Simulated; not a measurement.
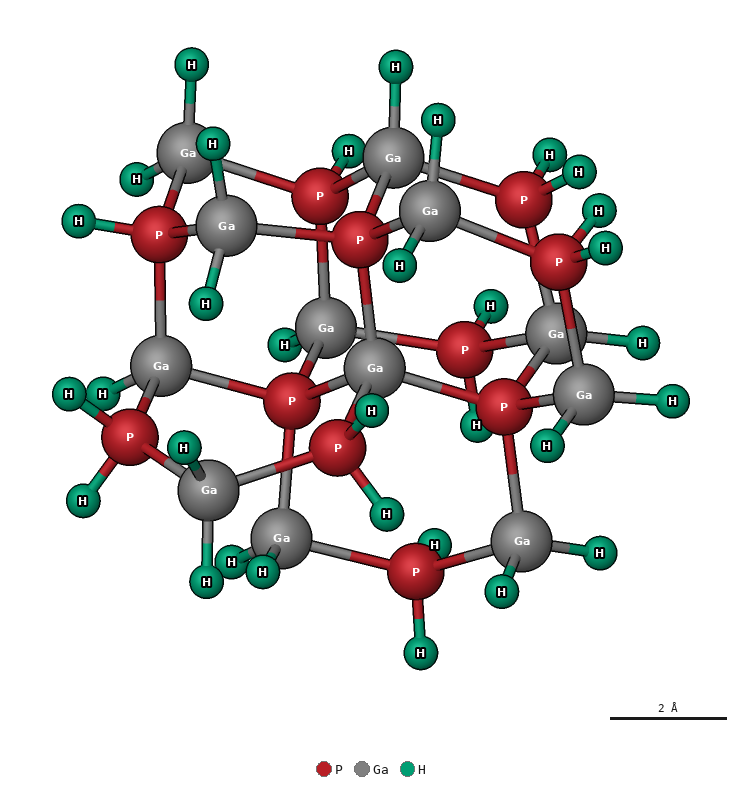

Figure 1. The structure as given in the input (ball-and-stick view, seen at a tilt). Sticks mark near contacts. Bond lengths as drawn: Ga–H 1.58 to 1.60 Å, Ga–P 2.33 to 2.45 Å and H–P 1.43 to 1.44 Å.

**Single-point calculation of Ga12P11H32 (charge −1)**

Ga12P11H32 (Ga12P11 zinc blende off sphere), charge −1, computed with RKS PBE0-D4/def2-TZVP.

The geometry comes from this level: PBE-D4/def2-SVP.

What the program printed
```
Functional definition: PBE0
  name "PBE0"
  cite "Adamo & Barone, J. Chem. Phys. 110, 6158 (1999) doi:10.1063/1.478522"
  cite "Perdew, Burke & Ernzerhof, Phys. Rev. Lett. 77, 3865 (1996) doi:10.1103/PhysRevLett.77.3865"
  parent pbe
  parameter a = 0.25
  parameter kappa = 0.804
  parameter beta = 0.06672455060314922
  exchange = (1 - a)*pbe_x(kappa = kappa, mu = beta*pi^2/3) + a*exact_x
  correlation = pbe_c(beta = beta)
these checks for a lower state are left out or cut short: starts
5176 factors; integrals over basis functions are off by at most 6.1e-1 eV
mean field evaluation 1: about -731121.2073 eV, gradient 4.1e2 eV
mean field evaluation 2: about -731132.8668 eV, gradient 1.6e1 eV
mean field evaluation 4: about -731133.4704 eV, gradient 5.8e-1 eV
mean field evaluation 8: about -731133.4729 eV, gradient 1.2e-5 eV
mean field -731133.47290523 eV, -26868.6595491998 hartree, gradient 1.2e-5 eV, S^2 0.000000; 0 other end points of the search recorded, 0 dependent functions left out
the calculation of the forces begins
reference -731133.47299724 eV, -26868.6595525811 hartree; 285, 285 occupied and 890, 890 virtual orbitals, 5176 factors
Total energy: -731138.02368122 eV, -26868.8267871329 hartree
Atom 0 at    -4.017030     1.856228    -0.728034 Å, force    -0.421012     0.153304    -0.175255 eV/Å
Atom 1 at    -1.923218    -3.262334     2.236040 Å, force    -0.111829    -0.468325     0.050636 eV/Å
Atom 2 at     1.177418    -3.618784    -0.572421 Å, force     0.025345    -0.488949     0.010732 eV/Å
Atom 3 at    -1.382585     1.605511    -3.451774 Å, force    -0.242644     0.139950    -0.183457 eV/Å
Atom 4 at     1.068833    -1.066677    -3.343841 Å, force     0.177316    -0.177112    -0.189835 eV/Å
Atom 5 at    -1.580729    -1.025512    -0.682670 Å, force    -0.023280    -0.006455    -0.050564 eV/Å
Atom 6 at    -1.401722     1.700219     1.998730 Å, force     0.202392     0.073221     0.397002 eV/Å
Atom 7 at     1.156651    -1.014553     2.121127 Å, force     0.038363    -0.031725     0.017426 eV/Å
Atom 8 at     1.209601     1.727341    -0.753533 Å, force     0.011375     0.000866    -0.007328 eV/Å
Atom 9 at     3.717608    -1.087354    -0.700152 Å, force     0.491955    -0.053217    -0.007784 eV/Å
Atom 10 at     3.588621     1.852551     2.182094 Å, force     0.475299     0.043757     0.075972 eV/Å
Atom 11 at    -3.280900    -1.952931     0.714343 Å, force     0.064304    -0.021042    -0.002979 eV/Å
Atom 12 at    -2.866938     0.279522    -2.192729 Å, force     0.037949     0.039743     0.036529 eV/Å
Atom 13 at    -3.542339     2.708896     1.497101 Å, force     0.011469    -0.012799    -0.025483 eV/Å
Atom 14 at    -0.367714    -2.476739    -2.073549 Å, force     0.029462     0.036361     0.024389 eV/Å
Atom 15 at    -0.158785    -2.335127     3.627801 Å, force     0.000410     0.011955    -0.043641 eV/Å
Atom 16 at     2.608809    -2.430787     0.976731 Å, force    -0.034982     0.027205    -0.039146 eV/Å
Atom 17 at    -0.149110     0.232574    -4.999752 Å, force     0.003245     0.006229     0.064931 eV/Å
Atom 18 at    -0.343112     3.150190    -1.921974 Å, force     0.025209    -0.050741    -0.018428 eV/Å
Atom 19 at     2.520579     0.432694    -2.195567 Å, force    -0.033941    -0.028882     0.020987 eV/Å
Atom 20 at    -0.076256     0.288207     0.575045 Å, force    -0.013156     0.015731     0.019938 eV/Å
Atom 21 at     2.392538     0.348153     3.662416 Å, force    -0.011682    -0.002817    -0.046593 eV/Å
Atom 22 at     2.509808     3.272607     0.523722 Å, force    -0.009339    -0.041164    -0.005298 eV/Å
Atom 23 at    -4.296033     2.999376    -1.541046 Å, force     0.092519    -0.318515     0.224258 eV/Å
Atom 24 at    -5.358144     1.358905    -0.649854 Å, force     0.378443     0.134810    -0.018843 eV/Å
Atom 25 at    -2.788391    -3.998159     3.111233 Å, force     0.248141     0.220717    -0.247808 eV/Å
Atom 26 at    -1.425140    -4.390256     1.507391 Å, force    -0.147878     0.338424     0.209717 eV/Å
Atom 27 at     1.975469    -4.526783    -1.343035 Å, force    -0.223413     0.273180     0.215538 eV/Å
Atom 28 at     0.467849    -4.600989     0.189354 Å, force     0.206512     0.286177    -0.223227 eV/Å
Atom 29 at    -2.268739     2.375762    -4.277521 Å, force     0.240861    -0.209528     0.231166 eV/Å
Atom 30 at     1.923310    -1.946014    -4.089948 Å, force    -0.233267     0.242503     0.213997 eV/Å
Atom 31 at    -1.516087     0.986637     3.232846 Å, force     0.031345     0.209789    -0.354754 eV/Å
Atom 32 at    -0.498422     2.724948     2.419645 Å, force    -0.263965    -0.292187    -0.118657 eV/Å
Atom 33 at     4.529751    -1.970856    -1.484840 Å, force    -0.248146     0.249051     0.219962 eV/Å
Atom 34 at     4.786402    -0.399186    -0.042125 Å, force    -0.313301    -0.201766    -0.203549 eV/Å
Atom 35 at     4.674356     1.140932     1.577073 Å, force    -0.325557     0.211066     0.180987 eV/Å
Atom 36 at     4.392759     2.699833     3.013506 Å, force    -0.239619    -0.237158    -0.236171 eV/Å
Atom 37 at    -4.235290    -2.933439    -0.083651 Å, force     0.075767     0.094731     0.073999 eV/Å
Atom 38 at    -3.855474    -0.754893     1.587408 Å, force     0.031520    -0.095418    -0.078807 eV/Å
Atom 39 at    -3.974455    -0.555338    -2.956416 Å, force     0.103968     0.076934     0.066785 eV/Å
Atom 40 at    -4.606558     2.054542     2.468808 Å, force     0.089507     0.074484    -0.081395 eV/Å
Atom 41 at    -3.328698     4.269107     1.369725 Å, force    -0.031974    -0.139620     0.023606 eV/Å
Atom 42 at    -1.139472    -3.568983    -2.914594 Å, force     0.071760     0.102213     0.080255 eV/Å
Atom 43 at     0.703530    -3.552248     4.170981 Å, force    -0.076010     0.109062    -0.040151 eV/Å
Atom 44 at    -0.943694    -1.367426     4.611092 Å, force     0.067458    -0.089057    -0.072794 eV/Å
Atom 45 at     3.610872    -3.399216     1.718923 Å, force    -0.098455     0.095908    -0.072093 eV/Å
Atom 46 at    -1.150499    -0.736478    -5.760654 Å, force     0.090228     0.089173     0.055300 eV/Å
Atom 47 at     0.918547     1.103268    -5.787051 Å, force    -0.096730    -0.082240     0.054562 eV/Å
Atom 48 at     0.433140     4.292935    -2.700723 Å, force    -0.083030    -0.103238     0.081512 eV/Å
Atom 49 at    -1.466773     3.523548    -0.847742 Å, force     0.081555    -0.026408    -0.088855 eV/Å
Atom 50 at     3.587613     1.123857    -3.132461 Å, force    -0.099420    -0.064857     0.088563 eV/Å
Atom 51 at     1.376794     1.290347     4.435383 Å, force     0.093070    -0.081100    -0.053186 eV/Å
Atom 52 at     3.457910    -0.539769     4.434510 Å, force    -0.099712     0.081253    -0.059726 eV/Å
Atom 53 at     1.536542     4.168800     1.402703 Å, force     0.088952    -0.064223    -0.075561 eV/Å
Atom 54 at     3.654593     3.912038    -0.367573 Å, force    -0.103358    -0.049252     0.082618 eV/Å
Dipole moment:     0.458103    -0.978865    -0.078293 e Å
Checks for a lower state left out: starts
```

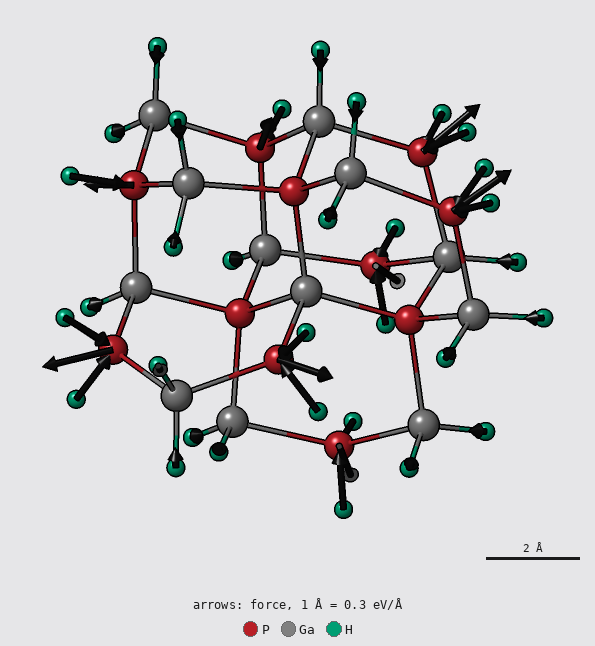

Figure 2. Forces on the atoms as black arrows (ball-and-stick view, seen at a tilt); the smallest are left out. The largest act on P3, P10 (0.49 eV/Å); P1, P2, P11 (0.48 eV/Å); P7 (0.45 eV/Å); H36 (0.43 eV/Å), among others. Atoms are counted from 1 in the order of the input and aren't labelled in the picture. The geometry is not a stationary point of this energy.

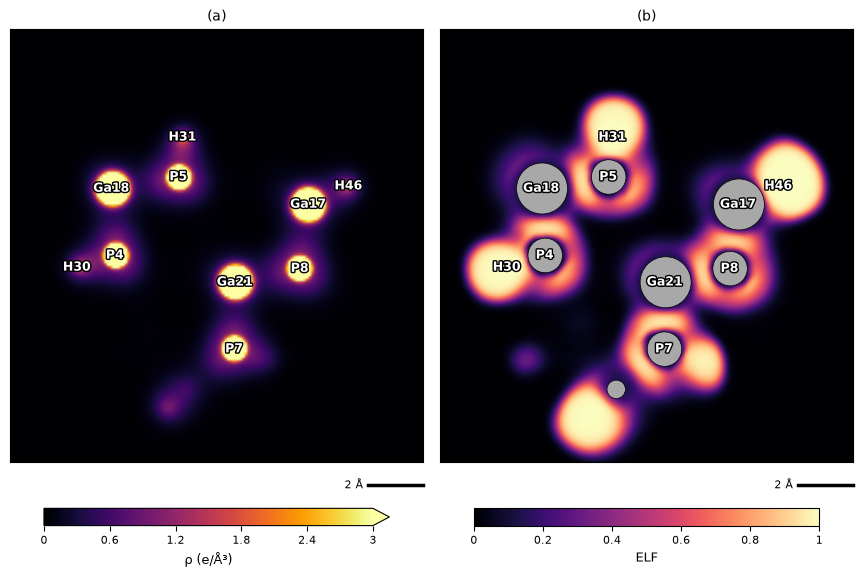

Figure 3. (a) electron density; (b) electron localisation function on the plane of atoms P7, Ga21 and P8. Grey discs, where drawn, cover atomic cores. The section cuts through P, Ga and H sites. P–H (1.44 Å): ρ is about 1 e/Å³ halfway; the ELF climbs to about 1 towards the hydrogen, as it does in any bond to H. Ga–P (2.40 Å): ρ is about 0.53 e/Å³ halfway; the ELF peaks at about 0.95 between the atoms (localised, shared-pair bonding).

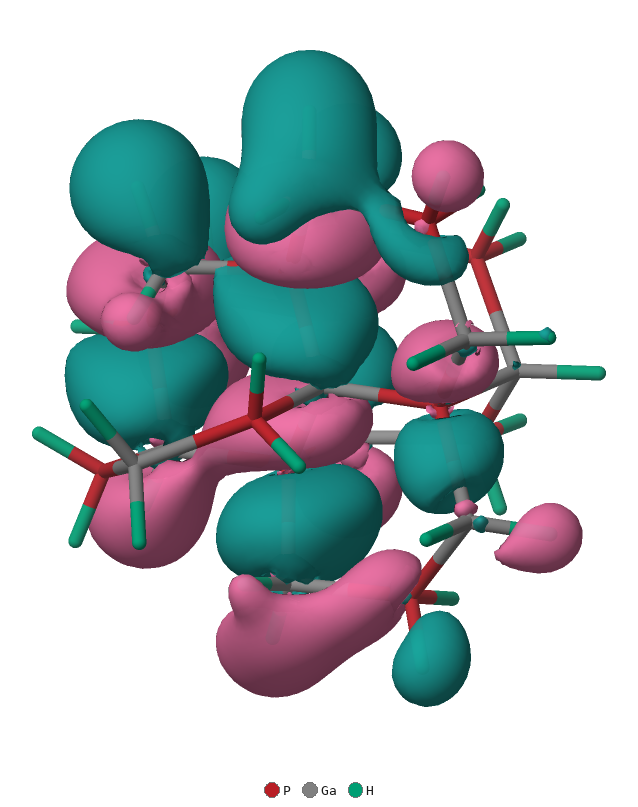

Figure 4. The HOMO at ±0.03 Å⁻³ᐟ² (teal and pink are the two phases), seen at a tilt. It is spread over the whole molecule. Its energy is −4.32 eV.

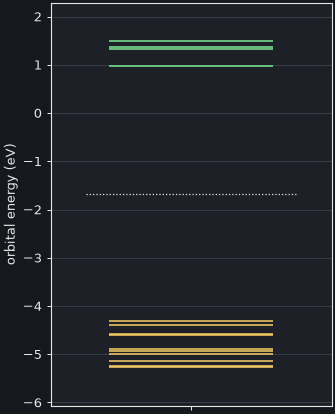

Figure 5. Orbital energies near the frontier; the dotted line parts filled from empty levels, and levels within 0.02 eV of each other stand side by side. Highest filled −4.32 eV, lowest empty 0.97 eV, 5.29 eV apart.

The run was set up as follows.

The input
```yaml
crystal:
  periodic: [false, false, false]
  atoms:
    - {symbol: P, position_ang: [-4.017030, 1.856228, -0.728034]}
    - {symbol: P, position_ang: [-1.923218, -3.262334, 2.236040]}
    - {symbol: P, position_ang: [1.177418, -3.618784, -0.572421]}
    - {symbol: P, position_ang: [-1.382585, 1.605511, -3.451774]}
    - {symbol: P, position_ang: [1.068833, -1.066677, -3.343841]}
    - {symbol: P, position_ang: [-1.580729, -1.025512, -0.682670]}
    - {symbol: P, position_ang: [-1.401722, 1.700219, 1.998730]}
    - {symbol: P, position_ang: [1.156651, -1.014553, 2.121127]}
    - {symbol: P, position_ang: [1.209601, 1.727341, -0.753533]}
    - {symbol: P, position_ang: [3.717608, -1.087354, -0.700152]}
    - {symbol: P, position_ang: [3.588621, 1.852551, 2.182094]}
    - {symbol: Ga, position_ang: [-3.280900, -1.952931, 0.714343]}
    - {symbol: Ga, position_ang: [-2.866938, 0.279522, -2.192729]}
    - {symbol: Ga, position_ang: [-3.542339, 2.708896, 1.497101]}
    - {symbol: Ga, position_ang: [-0.367714, -2.476739, -2.073549]}
    - {symbol: Ga, position_ang: [-0.158785, -2.335127, 3.627801]}
    - {symbol: Ga, position_ang: [2.608809, -2.430787, 0.976731]}
    - {symbol: Ga, position_ang: [-0.149110, 0.232574, -4.999752]}
    - {symbol: Ga, position_ang: [-0.343112, 3.150190, -1.921974]}
    - {symbol: Ga, position_ang: [2.520579, 0.432694, -2.195567]}
    - {symbol: Ga, position_ang: [-0.076256, 0.288207, 0.575045]}
    - {symbol: Ga, position_ang: [2.392538, 0.348153, 3.662416]}
    - {symbol: Ga, position_ang: [2.509808, 3.272607, 0.523722]}
    - {symbol: H, position_ang: [-4.296033, 2.999376, -1.541046]}
    - {symbol: H, position_ang: [-5.358144, 1.358905, -0.649854]}
    - {symbol: H, position_ang: [-2.788391, -3.998159, 3.111233]}
    - {symbol: H, position_ang: [-1.425140, -4.390256, 1.507391]}
    - {symbol: H, position_ang: [1.975469, -4.526783, -1.343035]}
    - {symbol: H, position_ang: [0.467849, -4.600989, 0.189354]}
    - {symbol: H, position_ang: [-2.268739, 2.375762, -4.277521]}
    - {symbol: H, position_ang: [1.923310, -1.946014, -4.089948]}
    - {symbol: H, position_ang: [-1.516087, 0.986637, 3.232846]}
    - {symbol: H, position_ang: [-0.498422, 2.724948, 2.419645]}
    - {symbol: H, position_ang: [4.529751, -1.970856, -1.484840]}
    - {symbol: H, position_ang: [4.786402, -0.399186, -0.042125]}
    - {symbol: H, position_ang: [4.674356, 1.140932, 1.577073]}
    - {symbol: H, position_ang: [4.392759, 2.699833, 3.013506]}
    - {symbol: H, position_ang: [-4.235290, -2.933439, -0.083651]}
    - {symbol: H, position_ang: [-3.855474, -0.754893, 1.587408]}
    - {symbol: H, position_ang: [-3.974455, -0.555338, -2.956416]}
    - {symbol: H, position_ang: [-4.606558, 2.054542, 2.468808]}
    - {symbol: H, position_ang: [-3.328698, 4.269107, 1.369725]}
    - {symbol: H, position_ang: [-1.139472, -3.568983, -2.914594]}
    - {symbol: H, position_ang: [0.703530, -3.552248, 4.170981]}
    - {symbol: H, position_ang: [-0.943694, -1.367426, 4.611092]}
    - {symbol: H, position_ang: [3.610872, -3.399216, 1.718923]}
    - {symbol: H, position_ang: [-1.150499, -0.736478, -5.760654]}
    - {symbol: H, position_ang: [0.918547, 1.103268, -5.787051]}
    - {symbol: H, position_ang: [0.433140, 4.292935, -2.700723]}
    - {symbol: H, position_ang: [-1.466773, 3.523548, -0.847742]}
    - {symbol: H, position_ang: [3.587613, 1.123857, -3.132461]}
    - {symbol: H, position_ang: [1.376794, 1.290347, 4.435383]}
    - {symbol: H, position_ang: [3.457910, -0.539769, 4.434510]}
    - {symbol: H, position_ang: [1.536542, 4.168800, 1.402703]}
    - {symbol: H, position_ang: [3.654593, 3.912038, -0.367573]}
basis:
  gaussian: {orbitals: def2-TZVP, fitting: {mean_field: def2-universal-jkfit}, initial_orbitals: start.molden}
total_charge: -1
hamiltonian: {xc: pbe0, dispersion: d4}
scf: {omitted_lower_state_checks: [starts]}
output: {forces: true, orbitals: {seedname: orbitals}}
```

Command:
```bash
dft run in.yaml --threads 11 --pin off --events-out ev --progress --plain --max-ram 166912MiB --backend cuda --devices 0, --max-vram 75GiB
```

Results in brief

| quantity | value |
| --- | --- |
| outcome | converged |
| total energy | −731138.0237 eV |
| mean-field energy | −731133.4730 eV |
| dispersion energy | −4.5507 eV |
| SCF solution under orbital rotations | stable |
| HOMO | −4.32 eV |
| LUMO | 0.97 eV |
| largest force (length of the vector) | 0.495 eV/Å |
| hardware | 11 CPU threads and a GPU, shared host |
| wall time | 14 s (CPU time 34 s) |
| peak memory | 6.4 GiB |

Hardware: one NVIDIA H100 GPU, with 11 threads of AMD EPYC 7R13. The machine was shared, and the program was a development build.
